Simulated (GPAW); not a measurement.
## CuI (P6_3mc): G0W0 on several meshes in GPAW

Wanted: mesh dependence and cost of G0W0 for CuI (P6_3mc).

Program: GPAW 26.7.0. Level of theory: LDA and many-body steps on it, plane waves. Results are calculated unless marked as measured.

### Step 1. The structure

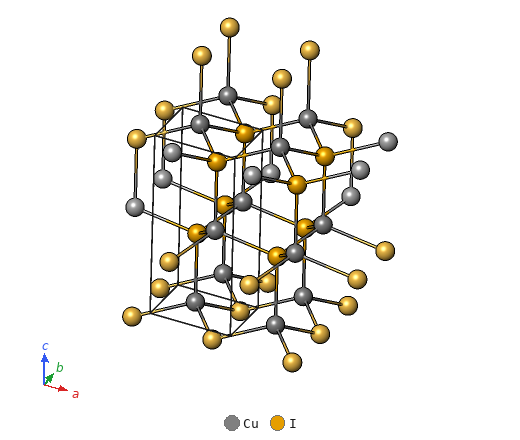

The starting structure, seen slightly off an axis (copper grey, iodine orange). 2×2×1 cells are drawn. Some periodic images of atoms are drawn too.

As a file:

```xyz
4
Lattice="4.3100 0.0000 0.0000 -2.1550 3.7326 0.0000 0.0000 0.0000 7.0900" Properties=species:S:1:pos:R:3 pbc="T T T"
Cu    0.0000    2.4884    0.0000
Cu    2.1550    1.2442    3.5450
I     0.0000    2.4884    2.7297
I     2.1550    1.2442    6.2747
```

The cell and positions come from the Crystallography Open Database and are kept as given unless a step says otherwise. This is not the form that CuI usually takes at ambient conditions. Spin-orbit coupling is left out unless a step names it.

### Step 2. Empty states on the mesh, 3×3×2 mesh, 195 bands

This step: GPAW 26.7.0; DFT, LDA, plane waves, PAW.

The sums over transitions need many empty states on a uniform mesh; this step solves for them.

The input, run.py:

```python
import json
import numpy as np
from gpaw.mpi import world
from gpaw import GPAW

calc = GPAW('gs.gpw').fixed_density(kpts={'size': (3, 3, 2), 'gamma': True},
    nbands=227,
    convergence={'bands': 195},
    txt='nscf.txt')
calc.write('full.gpw', mode='all')
res = {}
kpts = calc.get_ibz_k_points()
res['kpts'] = kpts
res['eigenvalues'] = [calc.get_eigenvalues(kpt=k) for k in range(len(kpts))]
res['n_electrons'] = calc.get_number_of_electrons()

if world.rank == 0:
    with open('result.json', 'w') as f:
        json.dump(res, f, default=lambda x: x.tolist())
```

Run with:

```
$ mpirun -n 4 gpaw python run.py
```

Numbers of over 12 decimals in the logs are rounded to 6 here.

The program printed:

```text
Diagonalizing LCAO Hamiltonian
Converting LCAO to pw mode
convergence criteria:
- Maximum integral of absolute [eigenst]ate change: 4e-08 eV^2 / valence electron
maximum number of iterations: 100

SCF iterations
|iter     |     time |      energy | eigst |  dens |
|iter:   1|  |             | +4.45 |       |
|iter:   2|  |             | +3.18 |       |
|iter:   3|  |             | +2.10 |       |
[...]
|iter:  15|  |             | -7.05 |       |
|iter:  16|  |             | -7.39 |       |
|iter:  17|  |             | -7.67c|       |
SCF steps: 17
  __  _  _
 | _ |_)|_||  |
 |__||  | ||/\| - 26.7.0

Input parameters:
  mode=PW(ecut=600.0),
  convergence={'bands': 195},
  gpts=array([25, 25, 42]),
  kpts=MonkhorstPack(size=(3, 3, 2), gamma=True),
  maxiter=100,
  nbands=227,
  occupations=Occupations(name='fermi-dirac', width=0.001, fixmagmom=False),
  parallel={},
  xc=XC(name='LDA')
# Writing to full.gpw (mode='all')
  [... matrices ...]

timing:  # [seconds]
  Total: 0.065  # ━━━━━━━━━━━━━━━━━━━━━━━━━━━━━━━━━━━━━━━━━━━━━━━━━━━━━━━━━━━
```

Elapsed: 48 s, on 4 MPI ranks of Arm Neoverse V2, shared host; peak memory 0.88 GiB.

Numbers from this step:

```
gap                                                           : 0.9390 eV
k of the valence top                                          : 0, 0, 0
k of the conduction bottom                                    : 0, 0, 0
least direct gap                                              : 0.9390 eV
k points computed                                             : 6
lowest point of the top converged band, above the valence top : 70.4127 eV
```

On this mesh the gap is 0.939 eV.

### Step 3. 3×3×2

Now the one-shot GW correction: screening in the RPA, then the self-energy of the levels asked for.

This step: G0W0 on LDA, plane waves, PAW.

The input, run.py:

```python
import json
import numpy as np
from gpaw.mpi import world
from gpaw.response.g0w0 import G0W0

gw = G0W0('full.gpw',
    filename='gw',
    kpts=[0],
    bands=(16, 20),
    ecut=48,
    nbands=86,
    integrate_gamma='WS',
    ppa=True)
gw.calculate()
res = {mode: {k: v for k, v in r.items() if k != 'sigma_eskwn'}
       for mode, r in gw.all_results.items()}

if world.rank == 0:
    with open('result.json', 'w') as f:
        json.dump(res, f, default=lambda x: x.tolist())
```

Run with:

```
$ mpirun -n 4 gpaw python run.py
```

The program printed:

```text
Using integrator: PointIntegrator
FrequencyGridDescriptor(from 0.000+0.000j to 0.000+27.211j eV, 2 points)
Nonperiodic BCs:  [False False False]
Using integrator: PointIntegrator
FrequencyGridDescriptor(from 0.000+0.000j to 0.000+27.211j eV, 2 points)
Nonperiodic BCs:  [False False False]
  ___  _ _ _
 |   || | | |
 | | || | | |
 |__ ||_____|
 |___|

BZ k-points: Symmetries present (total): 6

  [... matrices ...]
18 k-points: 3 x 3 x 2 Monkhorst-Pack grid + [0.000000,0.000000,1/4]
6 k-points in the irreducible part of the Brillouin zone
       k-points in crystal coordinates                weights
   0:     0.00000000    0.00000000    0.00000000          1/18
   1:     0.00000000    0.00000000    0.50000000          1/18
   2:     0.33333333    0.00000000    0.00000000          6/18
   3:     0.33333333    0.00000000    0.50000000          6/18
   4:     0.33333333    0.33333333    0.00000000          2/18
   5:     0.33333333    0.33333333    0.50000000          2/18

Distributing spins, k-points and bands (1 x 1 x 4) over 4 processes
Number of blocks: 1

Quasi particle states:
k-points (IBZ indices): [0]
Band range: (16, 20)
  [... matrices ...]
Computational parameters:
Plane wave cut-off: 48 eV
Number of bands: 86
Coulomb cutoff: None
Broadening: 0.1 eV

fxc modes: GW
Kernel: RPA
Using Godby-Needs plasmon-pole approximation:
  Fitting energy: i*E0, E0 = 1.000 Hartree
Summing all q:

Calculating screened Coulomb potential
No Coulomb truncation
FrequencyGridDescriptor(from 0.000+0.000j to 0.000+27.211j eV, 2 points)
Removing empty qpoint cache files...

Calculating chi0 body with:
    Ground state adapter containing:
    Number of spins: 1
    Number of kpoints: 18
    Number of irreducible kpoints: 6
    Number of completely occupied states: 18
    Number of partially occupied states: 18
    Occupied states memory: 7.209778 M / cpu

    Linear response parametrization:
    q_c: [0.0, 0.0, 0.0]
    Number of frequency points: 2
    Planewave cutoff: 48.0
    Number of bands: 86
    Number of planewaves: 99
    Broadening (eta): 1e-06
    comm.size: 4
    kncomm.size: 4
    blockcomm.size: 1

    Memory estimate of potentially large arrays:
        chi0_wGG: 0.299103 M / cpu
Integrating chi0 body.

Symmetries of q_c:
    Direct symmetries (Uq -> q): 6
    Indirect symmetries (TUq -> q): 6
In total 12 allowed symmetries.

  [... matrices ...]
6 groups of equivalent kpoints. 66.666667% reduction.

Integral kind: response function
Integrating chi0 head and wings.

Symmetries of q_c:
    Direct symmetries (Uq -> q): 6
    Indirect symmetries (TUq -> q): 6
In total 12 allowed symmetries.

  [... matrices ...]
6 groups of equivalent kpoints. 66.666667% reduction.

Integral kind: response function wings

Calculating chi0 body with:
    Ground state adapter containing:
    Number of spins: 1
    Number of kpoints: 18
    Number of irreducible kpoints: 6
    Number of completely occupied states: 18
    Number of partially occupied states: 18
    Occupied states memory: 7.209778 M / cpu

[... the further q-points ...]

Results:
f:      Occupation numbers
eps:     KS-eigenvalues [eV]
vxc:     KS vxc [eV]
exx:     Exact exchange [eV]
sigma:   Self-energies [eV]
dsigma:  Self-energy derivatives
Z:       Renormalization factors
qp:      QP-energies [eV]

k-point 0 (0): (0.000, 0.000, 0.000)                GW
band       f     eps     vxc     exx   sigma  dsigma       Z      qp
                                                                   GW
  16   1.000   3.858 -30.112 -35.956   5.052  -0.332   0.751   3.263
  17   1.000   3.858 -30.112 -35.956   5.052  -0.332   0.751   3.263
  18   0.000   4.797 -13.149  -8.337  -3.442  -0.239   0.807   5.903
  19   0.000   5.655 -13.567  -8.827  -3.435  -0.248   0.801   6.700
```

Run time: 12 s. Hardware: 4 MPI ranks; peak memory 1.2 GiB.

This step gave:

```
G0W0 gap on the points computed              : 2.640 eV
least direct G0W0 gap on the computed points : 2.640 eV
Z at the valence top                         : 0.7510
Z at the conduction bottom                   : 0.8072
starting gap on the mesh                     : 0.9390 eV
k of the valence top                         : 0, 0, 0
k of the conduction bottom                   : 0, 0, 0
```

The gap on the mesh goes from 0.94 eV to 2.64 eV, a correction of +1.70 eV.

### Step 4. Empty states on the mesh, 3×3×1 mesh, 96 bands

This step: DFT, LDA, plane waves, PAW.

The input, run.py:

```python
import json
import numpy as np
from gpaw.mpi import world
from gpaw import GPAW

calc = GPAW('gs.gpw').fixed_density(kpts={'size': (3, 3, 1), 'gamma': True},
    nbands=112,
    convergence={'bands': 96},
    txt='nscf.txt')
calc.write('full.gpw', mode='all')
res = {}
kpts = calc.get_ibz_k_points()
res['kpts'] = kpts
res['eigenvalues'] = [calc.get_eigenvalues(kpt=k) for k in range(len(kpts))]
res['n_electrons'] = calc.get_number_of_electrons()

if world.rank == 0:
    with open('result.json', 'w') as f:
        json.dump(res, f, default=lambda x: x.tolist())
```

Run with:

```
$ mpirun -n 4 gpaw python run.py
```

The program printed:

```text
Diagonalizing LCAO Hamiltonian
Converting LCAO to pw mode
convergence criteria:
- Maximum integral of absolute [eigenst]ate change: 4e-08 eV^2 / valence electron
maximum number of iterations: 100

SCF iterations
|iter     |     time |      energy | eigst |  dens |
|iter:   1|  |             | +4.02 |       |
|iter:   2|  |             | +2.62 |       |
|iter:   3|  |             | +1.58 |       |
[...]
|iter:  14|  |             | -6.96 |       |
|iter:  15|  |             | -7.31 |       |
|iter:  16|  |             | -7.73c|       |
SCF steps: 16
  __  _  _
 | _ |_)|_||  |
 |__||  | ||/\| - 26.7.0

Input parameters:
  mode=PW(ecut=600.0),
  convergence={'bands': 96},
  gpts=array([25, 25, 42]),
  kpts=MonkhorstPack(size=(3, 3, 1), gamma=True),
  maxiter=100,
  nbands=112,
  occupations=Occupations(name='fermi-dirac', width=0.001, fixmagmom=False),
  parallel={},
  xc=XC(name='LDA')
# Writing to full.gpw (mode='all')
  [... matrices ...]

timing:  # [seconds]
  Total: 0.040  # ━━━━━━━━━━━━━━━━━━━━━━━━━━━━━━━━━━━━━━━━━━━━━━━━━━━━━━━━━━━
```

Run time: 10 s. Hardware: 4 MPI ranks; peak memory 0.72 GiB; 41 s of CPU time.

Numbers from this step:

* gap: 0.9390 eV
* k of the valence top: 0, 0, 0
* k of the conduction bottom: 0, 0, 0
* least direct gap: 0.9390 eV
* k points computed: 3
* lowest point of the top converged band, above the valence top: 38.06 eV

On this mesh the gap is 0.939 eV.

### Step 5. 3×3×1

This step: G0W0 on LDA, plane waves, PAW.

The input, run.py:

```python
import json
import numpy as np
from gpaw.mpi import world
from gpaw.response.g0w0 import G0W0

gw = G0W0('full.gpw',
    filename='gw',
    kpts=[0],
    bands=(16, 20),
    ecut=48,
    nbands=86,
    integrate_gamma='WS',
    ppa=True)
gw.calculate()
res = {mode: {k: v for k, v in r.items() if k != 'sigma_eskwn'}
       for mode, r in gw.all_results.items()}

if world.rank == 0:
    with open('result.json', 'w') as f:
        json.dump(res, f, default=lambda x: x.tolist())
```

Run with:

```
$ mpirun -n 4 gpaw python run.py
```

The program printed:

```text
Using integrator: PointIntegrator
FrequencyGridDescriptor(from 0.000+0.000j to 0.000+27.211j eV, 2 points)
Nonperiodic BCs:  [False False False]
Using integrator: PointIntegrator
FrequencyGridDescriptor(from 0.000+0.000j to 0.000+27.211j eV, 2 points)
Nonperiodic BCs:  [False False False]
  ___  _ _ _
 |   || | | |
 | | || | | |
 |__ ||_____|
 |___|

BZ k-points: Symmetries present (total): 6

  [... matrices ...]
9 k-points: 3 x 3 x 1 Monkhorst-Pack grid
3 k-points in the irreducible part of the Brillouin zone
       k-points in crystal coordinates                weights
   0:     0.00000000    0.00000000    0.00000000          1/9
   1:     0.33333333    0.00000000    0.00000000          6/9
   2:     0.33333333    0.33333333    0.00000000          2/9

Distributing spins, k-points and bands (1 x 1 x 4) over 4 processes
Number of blocks: 1

Quasi particle states:
k-points (IBZ indices): [0]
Band range: (16, 20)
  [... matrices ...]
Computational parameters:
Plane wave cut-off: 48 eV
Number of bands: 86
Coulomb cutoff: None
Broadening: 0.1 eV

fxc modes: GW
Kernel: RPA
Using Godby-Needs plasmon-pole approximation:
  Fitting energy: i*E0, E0 = 1.000 Hartree
Summing all q:

Calculating screened Coulomb potential
No Coulomb truncation
FrequencyGridDescriptor(from 0.000+0.000j to 0.000+27.211j eV, 2 points)
Removing empty qpoint cache files...

Calculating chi0 body with:
    Ground state adapter containing:
    Number of spins: 1
    Number of kpoints: 9
    Number of irreducible kpoints: 3
    Number of completely occupied states: 18
    Number of partially occupied states: 18
    Occupied states memory: 7.209778 M / cpu

    Linear response parametrization:
    q_c: [0.0, 0.0, 0.0]
    Number of frequency points: 2
    Planewave cutoff: 48.0
    Number of bands: 86
    Number of planewaves: 99
    Broadening (eta): 1e-06
    comm.size: 4
    kncomm.size: 4
    blockcomm.size: 1

    Memory estimate of potentially large arrays:
        chi0_wGG: 0.299103 M / cpu
Integrating chi0 body.

Symmetries of q_c:
    Direct symmetries (Uq -> q): 6
    Indirect symmetries (TUq -> q): 6
In total 12 allowed symmetries.

  [... matrices ...]
3 groups of equivalent kpoints. 66.666667% reduction.

Integral kind: response function
Integrating chi0 head and wings.

Symmetries of q_c:
    Direct symmetries (Uq -> q): 6
    Indirect symmetries (TUq -> q): 6
In total 12 allowed symmetries.

  [... matrices ...]
3 groups of equivalent kpoints. 66.666667% reduction.

Integral kind: response function wings

Calculating chi0 body with:
    Ground state adapter containing:
    Number of spins: 1
    Number of kpoints: 9
    Number of irreducible kpoints: 3
    Number of completely occupied states: 18
    Number of partially occupied states: 18
    Occupied states memory: 7.209778 M / cpu

[... the further q-points ...]

Results:
f:      Occupation numbers
eps:     KS-eigenvalues [eV]
vxc:     KS vxc [eV]
exx:     Exact exchange [eV]
sigma:   Self-energies [eV]
dsigma:  Self-energy derivatives
Z:       Renormalization factors
qp:      QP-energies [eV]

k-point 0 (0): (0.000, 0.000, 0.000)                GW
band       f     eps     vxc     exx   sigma  dsigma       Z      qp
                                                                   GW
  16   1.000   3.858 -30.112 -36.011   5.136  -0.339   0.747   3.289
  17   1.000   3.858 -30.112 -36.011   5.136  -0.339   0.747   3.289
  18   0.000   4.797 -13.149  -8.207  -3.616  -0.249   0.801   5.859
  19   0.000   5.655 -13.567  -8.848  -3.493  -0.257   0.796   6.630
```

The job ended after 6.6 s (4 MPI ranks; peak memory 1.2 GiB; 26 s of CPU time).

This step gave:

```yaml
g0w0_gap_on_the_points_computed: 2.570 eV
least_direct_g0w0_gap_on_the_computed_points: 2.570 eV
z_at_the_valence_top: 0.7467
z_at_the_conduction_bottom: 0.8006
starting_gap_on_the_mesh: 0.9390 eV
k_of_the_valence_top: 0, 0, 0
k_of_the_conduction_bottom: 0, 0, 0
```

Against G0W0 in GPAW (3×3×2 mesh, 86 bands, screening to 48 eV, Godby-Needs plasmon pole), the gap moves by −0.069 eV.

### Step 6. Side by side

Times are wall times on 4 MPI ranks of Arm Neoverse V2, shared host, good to a factor of about two.

```tsv
run	mesh	bands	screening cutoff (eV)	DFT gap (eV)	gap on the mesh (eV)	direct (eV)	time
3×3×2	3×3×2	86	48	0.939	2.640	2.640	12 s
3×3×1	3×3×1	86	48	0.939	2.570	2.570	6.6 s
```

### Step 7. What came out

* 3×3×2: 2.640 eV
* 3×3×1: 2.570 eV
* known limits: not at the basis limit; d shell near the gap, gap tends to lie low; no spin-orbit coupling; coarse k mesh

3×3×1: −0.069 eV against 3×3×2. Bands and cutoff are finite, so the gap is not at the basis limit. The miss can reach some tenths of an eV and take either sign; the mesh is an error of its own. These stock PAW sets were not made for GW; the filled d or f shell of I lies in the frozen core, which bears on start and correction. In the G0W0 runs levels were corrected at 1 k point alone, so a gap called «on the mesh» is the least over those, and an edge elsewhere would be missed. The 3×3×2 mesh is coarse for this cell, which bears on the long-range parts of exchange and screening. Mesh or cutoff lie under what a gap needs, so these runs test behaviour and cost; their gaps are not to be quoted. A d shell, filled or nearly so, lies near the gap. One-shot GW converges very slowly in bands there, not always from below, and on a semilocal start the gap tends to come out low; starts rich in exact exchange can overshoot instead. The many-body steps are scalar-relativistic: spin-orbit coupling is not in them.

[Paths, hosts, dates, memory and timing lines, banners, echoed tables and standing remarks are left out of the program output.]

[Logs are printed without paths, hosts, clocks, repeated set-up lines and the standing remarks that a program may print on its own settings, such as how far it seeks lower states.]

[Runs of the session that timed out or met a known fault of the program may be left out.]

[Hosts, paths, dates, database ids (printed as entryN), source tags and the programs' standing remarks are cut or masked in the printed files.]
